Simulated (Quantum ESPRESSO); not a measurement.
# TiZnO3 (R-3): the O K absorption edge, part 3 of 4

Aim: the near-edge shape at the O K edge of TiZnO3 (R-3), and what the core hole does to it.

Quantum ESPRESSO 7.5; X-ray absorption near-edge structure, plane-wave PAW LDA, one-electron final states by a Lanczos continued fraction.

So far. Step 2 (Ground state of the crystal): The mesh shows a gap of 3.01 eV, so the hole is first treated in a charged cell, without the excited electron. Step 3 (Spectrum without a core hole, O atom 5): Main maxima below 24 eV (height): 0.9 eV (1.45), 3.2 eV (1.90), 4.4 eV (1.68), 7.9 eV (1.22), 9.7 eV (1.37) and 12.8 eV (1.44). A K edge sees empty p states; the first features are O p mixed into the empty d states of the Ti neighbours, and the broad ones above probably into the cations' higher empty bands.

### Step 8. Spectrum with FCH, O atom 5

The Lanczos recursion gives the spectrum without computing empty bands; each polarisation needs a run of its own on the full k mesh. xe0 is set between filled and empty states, and states below it are cut. The file of filecore holds the core orbital, taken from the hole-free data set.

The input, xspectra.in:

```
&input_xspectra
   calculation='xanes_dipole', edge='K'
   prefix='x', outdir='tmp', xiabs=3, xe0=9.1961
   xonly_plot=.false., x_save_file='xanes.sav'
   xniter=3000, xcheck_conv=20, xerror=0.005
   xcoordcrys=.false., xepsilon(1)=1, xepsilon(2)=0, xepsilon(3)=0
/
&plot
   xnepoint=413, xemin=-10, xemax=45, terminator=.true., cut_occ_states=.true.
   xgamma=0.4
/
&pseudos
   filecore='../O.wfc'
/
&cut_occ
   cut_desmooth=0.1, cut_stepl=0.05, cut_stepu=0.05, cut_ierror=1e-5
/
6 6 6 0 0 0
```

xspectra_1.in, as its differences from xspectra.in of step 8:

```diff
@@ -5,3 +5,3 @@
    xniter=3000, xcheck_conv=20, xerror=0.005
-   xcoordcrys=.false., xepsilon(1)=1, xepsilon(2)=0, xepsilon(3)=0
+   xcoordcrys=.false., xepsilon(1)=0, xepsilon(2)=1, xepsilon(3)=0
 /
```

xspectra_2.in, as its differences from xspectra_1.in of step 8:

```diff
@@ -5,3 +5,3 @@
    xniter=3000, xcheck_conv=20, xerror=0.005
-   xcoordcrys=.false., xepsilon(1)=0, xepsilon(2)=1, xepsilon(3)=0
+   xcoordcrys=.false., xepsilon(1)=0, xepsilon(2)=0, xepsilon(3)=1
 /
```

Launch:

```bash
OMP_NUM_THREADS=1 mpirun --oversubscribe --bind-to none -np 4 xspectra.x -nk 4 -in xspectra.in > xspectra.out
```

What it wrote:

```text
     [... banner and references ...]
Reading input_file

     calculation: xanes_dipole

     xepsilon  [cartesian coordinates]:   1.000000   0.000000   0.000000

     xonly_plot: FALSE
        => complete calculation: Lanczos + spectrum plot

     filecore (core-wavefunction file): ../O.wfc

     main plot parameters:
        cut_occ_states: TRUE
        gamma_mode:  constant
        -> using xgamma [eV]:  0.40
        xemin [eV]: -10.00
        xemax [eV]:  45.00
        xnepoint:  413
        xe0 [eV]:   9.196100 (energy zero read in input file)

     WARNING: variable ef_r is obsolete

                      Reading SCF save directory: x.save

     tmp/x.save/

     Exchange-correlation= PZ
                           (   1   1   0   0   0   0   0)

     G-vector sticks info

                           Getting the Fermi energy

     From SCF save directory:
        ehomo [eV]:    7.8152 (highest occupied level)
        elumo [eV]:   10.5770 (lowest occupied level)
        ef    [eV]:    7.8152

     -> ef (in eV) will be written in x_save_file

                           Energy zero of the spectrum

     -> ef will NOT be used as energy zero of the spectrum
       (because xe0 read in input file)

     G-vector sticks info

     bravais-lattice index     =            0
     lattice parameter (alat)  =       9.6928  a.u.
     unit-cell volume          =     721.8174 (a.u.)^3
     number of atoms/cell      =           10
     number of atomic types    =            4
     number of electrons       =        84.00
     number of Kohn-Sham states=           46
     kinetic-energy cutoff     =      52.0000  Ry
     charge density cutoff     =     560.0000  Ry
     Exchange-correlation= PZ
                           (   1   1   0   0   0   0   0)

     celldm(1)=   9.692784  celldm(2)=   0.000000  celldm(3)=   0.000000
     celldm(4)=   0.000000  celldm(5)=   0.000000  celldm(6)=   0.000000

     crystal axes: (cart. coord. in units of alat)
               a(1) = (  -1.000000   0.000000   0.000000 )
               a(2) = (   0.500000  -0.866025   0.000000 )
               a(3) = (   0.500000   0.288675   0.915274 )

     reciprocal axes: (cart. coord. in units 2 pi/alat)
               b(1) = ( -1.000000 -0.577350  0.728379 )
               b(2) = (  0.000000 -1.154701  0.364190 )
               b(3) = (  0.000000  0.000000  1.092569 )

     PseudoPot. #1 for Zn:     Pseudo is Projector augmented-wave + core cor, Zval = 12.0

     PseudoPot. #2 for Ti:     Pseudo is Projector augmented-wave + core cor, Zval = 12.0

     ../pp/O.lda-n-kjpaw-1sch.UPF
     Pseudo is Projector augmented-wave + core cor, Zval =  7.0
     Shape of augmentation charge: PSQ
     Using radial grid of 1095 points,  4 beta functions with:
                l(1) =   0
                l(2) =   0
                l(3) =   1
                l(4) =   1
     Q(r) pseudized with 0 coefficients

     ../pp/O.lda-n-kjpaw.UPF
     Pseudo is Projector augmented-wave + core cor, Zval =  6.0
     Shape of augmentation charge: PSQ
     Using radial grid of 1095 points,  4 beta functions with:
                l(1) =   0
                l(2) =   0
                l(3) =   1
                l(4) =   1
     Q(r) pseudized with 0 coefficients

     atomic species   valence    mass     pseudopotential
     Zn               12.00     1.00000     Zn( 1.00)
     Ti               12.00     1.00000     Ti( 1.00)
     O0                7.00     1.00000     O ( 1.00)
     O                 6.00     1.00000     O ( 1.00)

     No symmetry found

   Cartesian axes

     site n.     atom                  positions (alat units)
         1        Zn     tau(   1) = (  -0.5000000  -0.2886751   0.0750781  )
         2        Zn     tau(   2) = (   0.5000000  -0.2886751   0.8401959  )
         3        Ti     tau(   3) = (   0.0000000   0.0000000   0.3997972  )
         4        Ti     tau(   4) = (   0.0000000  -0.5773503   0.5154768  )
         5        O0     tau(   5) = (  -0.3301560   0.0323986   0.2413870  )
[...]
7        O      tau(   7) = (   0.1370200  -0.3021228   0.2413870  )
         8        O      tau(   8) = (   0.3068640   0.0189509   0.6738870  )
         9        O      tau(   9) = (   0.3301560  -0.6097489   0.6738870  )
        10        O      tau(  10) = (  -0.1370200  -0.2752275   0.6738870  )

     number of k points=   216

     Number of k-points >= 100: set verbosity='high' to print them.

     Dense  grid:   161473 G-vectors     FFT dimensions: (  75,  75,  80)

     Smooth grid:    36581 G-vectors     FFT dimensions: (  45,  45,  50)

     The potential is recalculated from file :
     tmp/x.save/charge-density

     Starting wfcs are   62 atomic wfcs
     Checking if some PAW data can be deallocated...

               Reading core wavefunction file for the absorbing atom

     ../O.wfc successfully read

                              Attributing the PAW radii
                     for the absorbing atom [units: Bohr radius]

        PAW proj 1: r_paw(l= 0)= 1.95  (1.5*r_cut)
        PAW proj 2: r_paw(l= 0)= 1.95  (1.5*r_cut)
        PAW proj 3: r_paw(l= 1)= 2.03  (1.5*r_cut)
        PAW proj 4: r_paw(l= 1)= 2.03  (1.5*r_cut)

        NB: The calculation will not necessary use all these r_paw values.
            - For a edge in the electric-dipole approximation,
              only the r_paw(l=1) values are used.
            - For a K edge in the electric-quadrupole approximation,
              only the r_paw(l=2) values are used.

            - For a L2 or L3 edge in the electric-quadrupole approximation,

              all projectors (s, p and d) are used.

     init_gipaw_1: projectors nearly linearly dependent:
     ntyp =  2, l/n1/n2 =  2 2 1  0.99072326

                          Starting XANES calculation
                     in the electric dipole approximation

     Method of calculation based on the Lanczos recursion algorithm
        - STEP 1: Construction of a kpoint-dependent Lanczos basis,
          in which the Hamiltonian is tridiagonal (each 'iter'
          corresponds to the calculation of one more Lanczos vector)
        - STEP 2: Calculation of the cross-section as a continued fraction
          averaged over the k-points.

     ... Begin STEP 1 ...

        Radial transition matrix element(s) used in the calculation of the
        initial vector of the Lanczos basis (|tilde{phi}_abs> normalized)
        | For PAW proj. (l=1) #1: radial matrix element =   0.161351071
        | For PAW proj. (l=1) #2: radial matrix element =   0.207521030

NB: the    54 k-point are not all listed below because npool=  4
        |-------------------------------------------------------------
        ! k-point #     1:  ( 0.0000,  0.0000,  0.0000),  0.0093,   1
        |-------------------------------------------------------------
 okvan= T
        |   Norm of the initial Lanczos vector: 0.11120986E+00
        |   Estimated error at iter     20:   1.00541651
        |   Estimated error at iter     40:   0.45260868
        |   Estimated error at iter     60:   0.26147148
        |   Estimated error at iter     80:   0.21047593
        |   Estimated error at iter    100:   0.22331185
[...]
!   => CONVERGED at iter    360 with error=  0.00350756
        |-------------------------------------------------------------
        ! k-point #     2:  ( 0.0000,  0.0000,  0.1821),  0.0093,   1
        |-------------------------------------------------------------
 okvan= T
        |   Norm of the initial Lanczos vector: 0.11118551E+00
[...]
!   => CONVERGED at iter    440 with error=  0.00394151
        |-------------------------------------------------------------
     [... 51 further k-points ...]
        ! k-point #    54:  (-0.1667, -0.4811,  1.1533),  0.0093,   1
        |-------------------------------------------------------------
 okvan= T
        |   Norm of the initial Lanczos vector: 0.11120419E+00
[...]
|   Estimated error at iter    380:   0.00753085
        |   Estimated error at iter    400:   0.00680592
        |   Estimated error at iter    420:   0.00777462
        !   => CONVERGED at iter    440 with error=  0.00493713

     Results of STEP 1 successfully written in x_save_file
     x_save_file name:
     ->  xanes.sav
     x_save_file version:  2

     ... End STEP 1 ...

     ... Begin STEP 2 ...

     The spectrum is calculated using the following parameters:
        xe0 [eV]:    9.1961
        the occupied states are elimintate from the spectrum
        xemin [eV]: -10.00
        xemax [eV]:  45.00
        xnepoint:  413
        constant broadening parameter [eV]:    0.400
        Core level energy [eV]:  -543.1
         (from electron binding energy of neutral atoms in X-ray data booklet)

     Cross-section successfully written in xanes.dat

     ... End STEP 2 ...

                                END JOB XSpectra
```

Wall time 3.4 min (4 MPI ranks of Intel Xeon 6975P-C (Granite Rapids), shared host); peak memory 0.23 GiB; 14 min of CPU time.

The O K spectrum, O atom 5, full core hole (charged cell) (energy from the lowest empty level; intensity scaled to a mean of 1 over the first 20 eV; the points at xe0, where the cut of filled states can leave a spike, are interpolated; polarised curves are means over the symmetry-equivalent atoms):

| E (eV) | isotropic | ε ⊥ c | ε ∥ c |
| --- | --- | --- | --- |
| -2.0 | 0.08 | 0.08 | 0.09 |
| -0.5 | 0.36 | 0.29 | 0.49 |
| 1.0 | 1.04 | 1.07 | 0.98 |
| 2.5 | 1.59 | 1.75 | 1.29 |
| 4.0 | 1.32 | 1.42 | 1.11 |
| 5.5 | 0.57 | 0.55 | 0.61 |
| 7.0 | 1.13 | 1.10 | 1.18 |
| 8.5 | 1.17 | 1.33 | 0.85 |
| 10.0 | 1.35 | 1.42 | 1.21 |
| 11.5 | 1.44 | 1.04 | 2.23 |
| 13.0 | 1.24 | 1.27 | 1.19 |
| 14.5 | 0.76 | 0.88 | 0.52 |
| 16.0 | 0.53 | 0.59 | 0.41 |
| 17.5 | 0.53 | 0.59 | 0.40 |
| 19.0 | 0.61 | 0.68 | 0.48 |
| 20.5 | 0.51 | 0.47 | 0.57 |
| 22.0 | 0.65 | 0.55 | 0.85 |
| 23.5 | 0.64 | 0.60 | 0.72 |
| 25.0 | 0.77 | 0.69 | 0.93 |
| 26.5 | 0.83 | 0.83 | 0.82 |
| 28.0 | 0.75 | 0.79 | 0.67 |
| 29.5 | 0.72 | 0.78 | 0.62 |
| 31.0 | 0.83 | 0.85 | 0.81 |

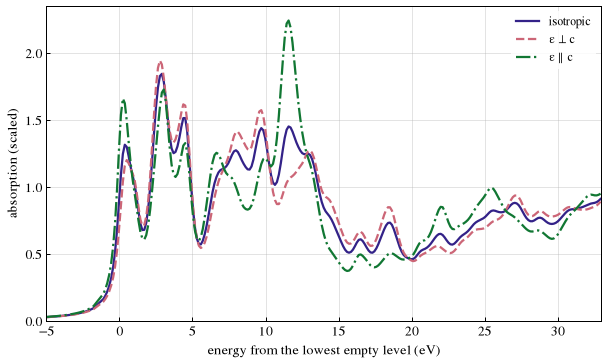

The O K edge, O atom 5, full core hole (charged cell): main maxima at 2.9, 4.5 and 11.6 eV.

Main maxima below 24 eV (height): 0.4 eV (1.31), 2.9 eV (1.84), 4.5 eV (1.51), 8.0 eV (1.27), 9.7 eV (1.44) and 11.6 eV (1.45). 

The hole costs E(hole) − E(ground) = 523.62 eV, and the lowest empty level of the hole cell lies at 10.58 eV, which puts the zero at 534.20 eV. One term is added: -8.83 eV, since the hole is spin-paired here and a spin-polarised one costs that much less in the free atom (computed apart). The photon energy is then 525.37 eV. The functional and the charged cell's background leave an error in such absolute values: in the free atom LDA prices this hole 4.1 eV below PBE (computed apart), and PBE is itself good to a few eV.

### Step 9. Another broadening

The final state's lifetime shortens with energy, so measured features broaden above the edge; the saved Lanczos coefficients are redrawn with a width that grows.

The input, xspectra_plot.in:

```
&input_xspectra
   calculation='xanes_dipole', edge='K'
   prefix='x', outdir='tmp', xiabs=3, xe0=9.1961
   xonly_plot=.true., x_save_file='xanes.sav'
   xniter=3000, xcheck_conv=20, xerror=0.005
   xcoordcrys=.false., xepsilon(1)=1, xepsilon(2)=0, xepsilon(3)=0
/
&plot
   xnepoint=413, xemin=-10, xemax=45, terminator=.true., cut_occ_states=.true.
   gamma_mode='variable', gamma_energy(1)=4, gamma_energy(2)=25, gamma_value(1)=0.3, gamma_value(2)=2.5
/
&pseudos
   filecore='../O.wfc'
/
&cut_occ
   cut_desmooth=0.1, cut_stepl=0.05, cut_stepu=0.05, cut_ierror=1e-5
/
6 6 6 0 0 0
```

Launch:

```bash
OMP_NUM_THREADS=1 xspectra.x -in xspectra_plot.in > xspectra_plot.out
```

What it wrote:

```text
     [... banner and references ...]
Reading input_file
     -------------------------------------------------------------------------

     calculation: xanes_dipole

     xonly_plot: TRUE
        => only the spectrum plot

     main plot parameters:
        cut_occ_states: TRUE
        gamma_mode:  variable
        -> first, constant up to point ( 4.00, 0.30) [eV]
        -> then, linear up to point (25.00, 2.50) [eV]
        -> finally, constant up to xemax
        xemin [eV]: -10.00
        xemax [eV]:  45.00
        xnepoint:  413
[...]
xemin [eV]: -10.00
        xemax [eV]:  45.00
        xnepoint:  413
        energy-dependent broadening parameter:
         -> first, constant up to point ( 4.00, 0.30) [eV]
         -> then, linear up to point (25.00, 2.50) [eV]
         -> finally, constant up to xemax
        Core level energy [eV]:  -543.1
         (from electron binding energy of neutral atoms in X-ray data booklet)

     Cross-section successfully written in xanes.dat

     -------------------------------------------------------------------------
                                END JOB XSpectra
     -------------------------------------------------------------------------
[key lines of the parts left out:]
Fermi level [eV]:   7.8152
```

It took 8 s on 1 MPI rank; peak memory 0.05 GiB.

With a Lorentzian half width 0.3 eV up to 4 eV, rising linearly to 2.5 eV at 25 eV (counted from xe0, 1.4 eV below the zero used here), the maxima are 0.4 eV (1.50), 2.8 eV (1.99), 4.4 eV (1.44) and 9.6 eV (1.20).

### Step 10. Cell with XCH, O atom 5

The holes are 5.1 Å apart. The excited electron is kept in the cell, where it fills the lowest empty states and screens the hole.

Changed against the first core-hole run: core hole to XCH.

The input, scf.in:

```
&control
   calculation='scf', prefix='x', pseudo_dir='../pp', outdir='tmp', tprnfor=.true.
/
&system
   ibrav=0, nat=10, ntyp=4, nbnd=53
   ecutwfc=52, ecutrho=560
   occupations='smearing', smearing='gaussian', degauss=0.003
/
&electrons
   conv_thr=1.0e-07, electron_maxstep=120
   mixing_beta=0.5
/
ATOMIC_SPECIES
Zn 1.0 Zn.lda-dn-kjpaw.UPF
Ti 1.0 Ti.lda-spn-kjpaw.UPF
O0 1.0 O.lda-n-kjpaw-1sch.UPF
O 1.0 O.lda-n-kjpaw.UPF
CELL_PARAMETERS angstrom
  -5.12920026 0.00000000 0.00000000
  2.56460013 -4.44201773 0.00000000
  2.56460013 1.48067258 4.69462364
ATOMIC_POSITIONS crystal
Zn   0.72135200 0.36067600 0.08202800
Zn   0.27864800 0.63932400 0.91797200
Ti   0.29120400 0.14560200 0.43680600
Ti   0.70879600 0.85439800 0.56319400
O0   0.48727200 0.05050000 0.26373200
O    0.82696000 0.77646000 0.26373200
O    0.21323200 0.43677200 0.26373200
O    0.17304000 0.22354000 0.73626800
O    0.51272800 0.94950000 0.73626800
O    0.78676800 0.56322800 0.73626800
K_POINTS automatic
5 5 5 0 0 0
```

Launch:

```bash
OMP_NUM_THREADS=1 mpirun --oversubscribe --bind-to none -np 4 pw.x -nk 4 -in scf.in > scf.out
```

What it wrote:

```text
     [... banner and references ...]
[banner, memory and clock lines left out]
G-vector sticks info

     bravais-lattice index     =            0
     lattice parameter (alat)  =       9.6928  a.u.
     unit-cell volume          =     721.8174 (a.u.)^3
     number of atoms/cell      =           10
     number of atomic types    =            4
     number of electrons       =        85.00
     number of Kohn-Sham states=           53
     kinetic-energy cutoff     =      52.0000  Ry
     charge density cutoff     =     560.0000  Ry
     scf convergence threshold =      1.0E-07
     mixing beta               =       0.5000
     number of iterations used =            8  plain     mixing
     Exchange-correlation= SLA  PZ   NOGX NOGC
                           (   1   1   0   0   0   0   0)

     celldm(1)=   9.692784  celldm(2)=   0.000000  celldm(3)=   0.000000
     celldm(4)=   0.000000  celldm(5)=   0.000000  celldm(6)=   0.000000

     crystal axes: (cart. coord. in units of alat)
               a(1) = (  -1.000000   0.000000   0.000000 )
               a(2) = (   0.500000  -0.866025   0.000000 )
               a(3) = (   0.500000   0.288675   0.915274 )

     reciprocal axes: (cart. coord. in units 2 pi/alat)
               b(1) = ( -1.000000 -0.577350  0.728379 )
               b(2) = (  0.000000 -1.154701  0.364190 )
               b(3) = (  0.000000  0.000000  1.092569 )

     PseudoPot. #1 for Zn:     Pseudo is Projector augmented-wave + core cor, Zval = 12.0

     PseudoPot. #2 for Ti:     Pseudo is Projector augmented-wave + core cor, Zval = 12.0

     ../pp/O.lda-n-kjpaw-1sch.UPF
[...]
ethr =  6.18E-10,  avg # of iterations =  2.4

     End of self-consistent calculation

          k = 0.0000 0.0000 0.0000 (  4581 PWs)   bands (ev):

   -47.0031 -46.9216 -23.8758 -23.7814 -23.5801 -23.5759 -23.5260 -23.4654
   -12.6702  -8.9909  -7.8943  -7.7892  -7.6865  -7.6683   0.5735   1.0117
     1.4267   2.8581   3.0272   3.1601   3.2439   3.3781   3.4827   3.5014
     3.5879   3.6860   3.8897   4.1655   4.5396   4.8600   5.0946   5.1239
     5.4601   5.7950   5.9142   6.0161   6.6413   6.8906   7.1561   7.4750
     7.6641   7.7603  11.3963  11.7991  11.9069  12.0961  12.1894  12.2321
    12.2681  14.0073  14.1821  14.4636  14.6750

     [... bands of 62 further k-points ...]

     the Fermi energy is    11.2780 ev

!    total energy              =   -1092.49368417 Ry
     total all-electron energy =    -11440.842879 Ry
     estimated scf accuracy    <       0.00000005 Ry
     smearing contrib. (-TS)   =      -0.00055171 Ry
     internal energy E=F+TS    =   -1092.49313245 Ry

     The total energy is F=E-TS. E is the sum of the following terms:
     one-electron contribution =    -261.09583830 Ry
     hartree contribution      =     200.05996721 Ry
     xc contribution           =    -175.64215273 Ry
     ewald contribution        =    -503.04848322 Ry
     one-center paw contrib.   =    -352.76662541 Ry

     convergence has been achieved in  13 iterations

     Forces acting on atoms (cartesian axes, Ry/au):

     atom    1 type  1   force =    -0.02449765   -0.04407289   -0.03340638
     atom    2 type  1   force =    -0.01905251    0.02404817   -0.03199941
     atom    3 type  2   force =     0.11393866   -0.00533872    0.09083283
[...]
atom    9 type  4   force =     0.01598365   -0.00404829    0.00654124
     atom   10 type  4   force =    -0.01361358   -0.00161627    0.00700849

     Total force =     0.191305     Total SCF correction =     0.000587

     XML data file, charge density, pseudopotentials, collected wavefunctions
```

Wall time 66 s (4 MPI ranks); peak memory 0.33 GiB; 4.4 min of CPU time.

Energy with the hole: -155660.597 eV, cores included.

(Continued in part 4 of 4.)

[Banner, clock and machine lines of the logs are left out without a mark of their own.]

[Logs are printed without paths, hosts, clocks, repeated set-up lines and the standing remarks that a program may print on its own settings, such as how far it seeks lower states.]

[Hosts, paths, dates, database ids (printed as entryN), source tags and the programs' standing remarks are cut or masked in the printed files.]

[Lists of maxima count a maximum above −3 eV only where it reaches 4 % of the highest in the window and stands out from its surroundings by 2 % of it (1.5 % where it reaches 55 %); shoulders and weaker maxima are passed over, and of the rest the first, up to two pre-edge ones and the few strongest are named.]
